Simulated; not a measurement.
# C6H3Ga: Born-Oppenheimer dynamics

What does C6H3Ga do in its first 15 fs at constant energy, with the temperature set to 700 K?

Computed with an electronic-structure code, Gaussian basis. Level: r2SCAN/def2-SVP with D4 dispersion.

**1. The geometry**

The geometry comes from an earlier relaxation with PBE0-D4 in a triple-zeta def2 set; it is a stationary point, not always the lowest conformer.

SMILES `C#[C][Ga]([C]#C)[C]#C`, 10 atoms, charge 0, spin multiplicity 1.

Atoms are counted from 1 here; the program's logs count them from 0.

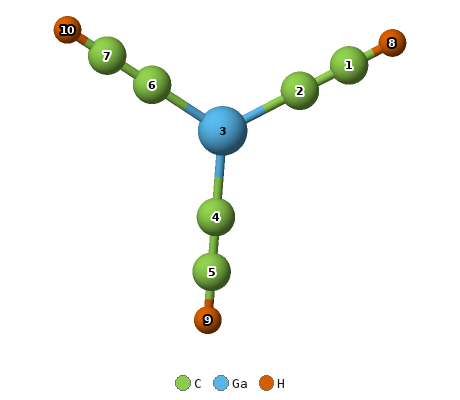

The geometry (carbon green, gallium blue, hydrogen orange); atoms are numbered from 1 in the order of the file.

**2. The run**

Input file in.yaml:

```yaml
crystal:
  periodic: [false, false, false]
  atoms:
    - {symbol: C, position_ang: [1.350640, -2.731834, 0.613950]}
    - {symbol: C, position_ang: [0.827153, -1.670184, 0.374480]}
    - {symbol: Ga, position_ang: [0.001355, -0.000763, -0.000973]}
    - {symbol: C, position_ang: [-1.751681, 0.356383, 0.638754]}
    - {symbol: C, position_ang: [-2.865764, 0.583925, 1.045593]}
    - {symbol: C, position_ang: [0.927160, 1.312249, -1.015257]}
    - {symbol: C, position_ang: [1.514557, 2.148219, -1.659154]}
    - {symbol: H, position_ang: [1.812871, -3.669333, 0.825455]}
    - {symbol: H, position_ang: [-3.849538, 0.784880, 1.404882]}
    - {symbol: H, position_ang: [2.033239, 2.886457, -2.227721]}
basis:
  gaussian: {orbitals: def2-SVP}
hamiltonian: {xc: {name: r2SCAN}, dispersion: d4}
md: {timestep: 0.5 fs, n_steps: 30, ensemble: nve, temperature: 700, initial_velocities: maxwell_boltzmann, seed: 26}
```

Command:

```console
> dft run in.yaml --threads 4 --pin off --events-out ev --progress --plain --max-ram 10444MiB
```

Standard output, cut to the lines that bear on the results:

```text
Functional definition: r2SCAN
  name "r2SCAN"
  cite "Furness, Kaplan, Ning, Perdew & Sun, J. Phys. Chem. Lett. 11, 8208 (2020) doi:10.1021/acs.jpclett.0c02405"
  cite "Furness, Kaplan, Ning, Perdew & Sun, J. Phys. Chem. Lett. 11, 9248 (2020) doi:10.1021/acs.jpclett.0c03077"
  parent r2scan
[...]
1477 factors; their error is unknown
[...]
mean field -58627.72219316 eV, -2154.5290513014 hartree, gradient 3.1e-5 eV, S^2 0.000000; 0 other end points of the search recorded, 0 dependent functions left out
[...]
reference -58627.72220547 eV, -2154.5290517538 hartree; 35, 35 occupied and 96, 96 virtual orbitals, 1477 factors
md step     0: t =     0.00 fs  T =   700.0 K  F+E_penalty+E_count = -58627.78558021 eV  E_kin = 0.723856 eV  conserved = -58627.06172422 eV  (28 SCF iters)
[...]
md step     7: t =     3.50 fs  T =   584.5 K  F+E_penalty+E_count = -58627.66502440 eV  E_kin = 0.604418 eV  conserved = -58627.06060645 eV  (32 SCF iters)
[...]
md step    14: t =     7.00 fs  T =   485.6 K  F+E_penalty+E_count = -58627.56179070 eV  E_kin = 0.502199 eV  conserved = -58627.05959145 eV  (33 SCF iters)
[...]
md step    21: t =    10.50 fs  T =   375.9 K  F+E_penalty+E_count = -58627.44870774 eV  E_kin = 0.388733 eV  conserved = -58627.05997427 eV  (33 SCF iters)
[...]
md step    28: t =    14.00 fs  T =   501.5 K  F+E_penalty+E_count = -58627.58025447 eV  E_kin = 0.518557 eV  conserved = -58627.06169791 eV  (33 SCF iters)
[...]
md step    29: t =    14.50 fs  T =   502.5 K  F+E_penalty+E_count = -58627.58116330 eV  E_kin = 0.519610 eV  conserved = -58627.06155369 eV  (33 SCF iters)
[...]
md step    30: t =    15.00 fs  T =   483.7 K  F+E_penalty+E_count = -58627.56120701 eV  E_kin = 0.500191 eV  conserved = -58627.06101639 eV  (34 SCF iters)
Total energy: -58627.56121918 eV, -2154.5231356166 hartree
Atom 0 at     1.460073    -2.694781     0.754281 Å, force     0.684456    -2.132591    -0.540662 eV/Å
Atom 1 at     0.802731    -1.752511     0.372424 Å, force    -0.981891     2.340546    -0.433442 eV/Å
Atom 2 at    -0.010598    -0.042333    -0.063950 Å, force    -0.252238    -0.600819     0.894773 eV/Å
Atom 3 at    -1.726469     0.389345     0.678805 Å, force     0.513158    -0.125253    -0.342785 eV/Å
Atom 4 at    -2.828250     0.730018     1.079713 Å, force    -0.179597    -0.257213    -0.005862 eV/Å
Atom 5 at     0.870280     1.335450    -0.983730 Å, force    -0.557997    -1.176107     0.511286 eV/Å
Atom 6 at     1.482146     2.213338    -1.541958 Å, force     1.396372     1.968460    -1.310343 eV/Å
Atom 7 at     1.907867    -3.688921     0.694409 Å, force     0.048434     0.496524     0.616803 eV/Å
Atom 8 at    -3.828605     0.911594     1.419685 Å, force    -0.120037     0.195417     0.115183 eV/Å
Atom 9 at     2.047701     3.008217    -2.058928 Å, force    -0.550659    -0.708965     0.495050 eV/Å
Dipole moment:     0.033169     0.030076    -0.147483 e Å
```

It took 39 s on 4 threads of Intel Xeon 6975P-C, shared host.

**3. Frames and traces**

Every 2 steps, with energies from the start:

```tsv
time (fs)	T (K)	potential (meV)	conserved (meV)	C7–H10 (Å)
0.0	700	0.0	0.00	1.066
1.0	623	81.2	1.39	1.031
2.0	546	162.1	3.12	1.015
3.0	557	149.8	2.11	1.026
4.0	608	95.8	0.44	1.059
5.0	607	96.8	0.49	1.098
6.0	549	157.8	1.50	1.127
7.0	486	223.8	2.13	1.139
8.0	453	257.6	1.86	1.129
9.0	436	274.4	1.18	1.102
10.0	401	310.9	1.23	1.067
11.0	356	358.6	2.42	1.038
12.0	364	350.7	2.79	1.029
13.0	440	270.1	1.19	1.043
14.0	501	205.3	0.03	1.073
15.0	484	224.4	0.71	1.104
```

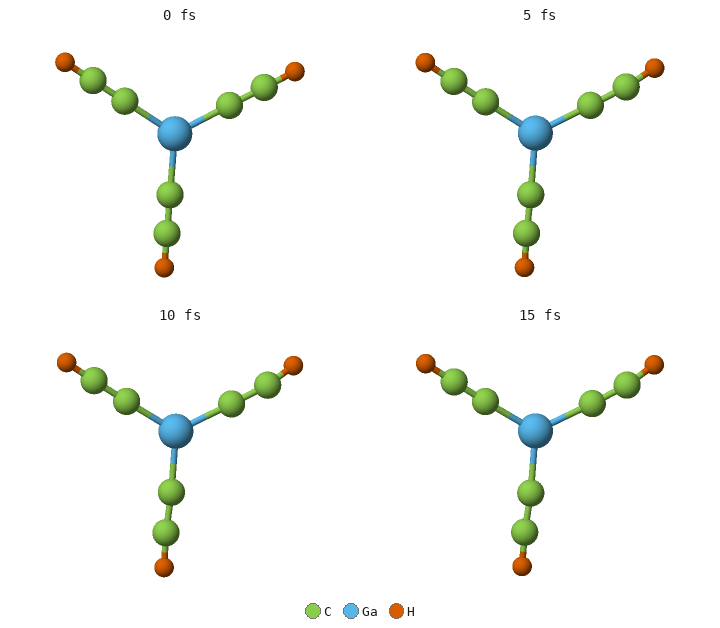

Four frames; sticks are those of the first frame.

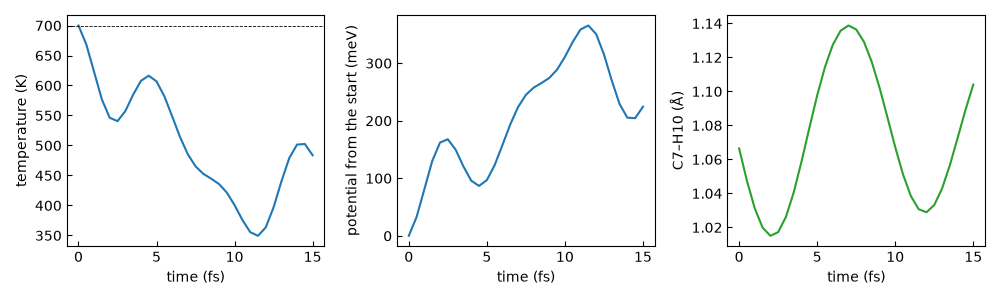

Temperature (the set value dashed), potential energy and the bond that swings most.

Positions (Å) and forces (eV/Å) at 15.0 fs:

```xyz
10

C     1.460   -2.695    0.754    0.684   -2.133   -0.541
C     0.803   -1.753    0.372   -0.982    2.341   -0.433
Ga   -0.011   -0.042   -0.064   -0.252   -0.601    0.895
C    -1.726    0.389    0.679    0.513   -0.125   -0.343
C    -2.828    0.730    1.080   -0.180   -0.257   -0.006
C     0.870    1.335   -0.984   -0.558   -1.176    0.511
C     1.482    2.213   -1.542    1.396    1.968   -1.310
H     1.908   -3.689    0.694    0.048    0.497    0.617
H    -3.829    0.912    1.420   -0.120    0.195    0.115
H     2.048    3.008   -2.059   -0.551   -0.709    0.495
```

**4. Summary of results**

| quantity | value |
| --- | --- |
| length | 30 steps of 0.5 fs |
| temperature, first and last frame | 700, 484 K |
| temperature, second half | mean 429 K, from 349 to 502 K |
| swing of the potential | 365 meV |
| largest change of the conserved energy | 3.12 meV |
| range of C7–H10 | 1.015 to 1.139 Å |

**Reading.** The temperature starts at 700 K and ranges from 349 to 700 K; in so small a system it swings widely. The conserved energy moves by 3.12 meV, 0.9 % of the potential's swing, so the step is short enough for this stretch. C7–H10 swings most, by 0.12 Å; no bond breaks. A run of 15 fs gives no averages.
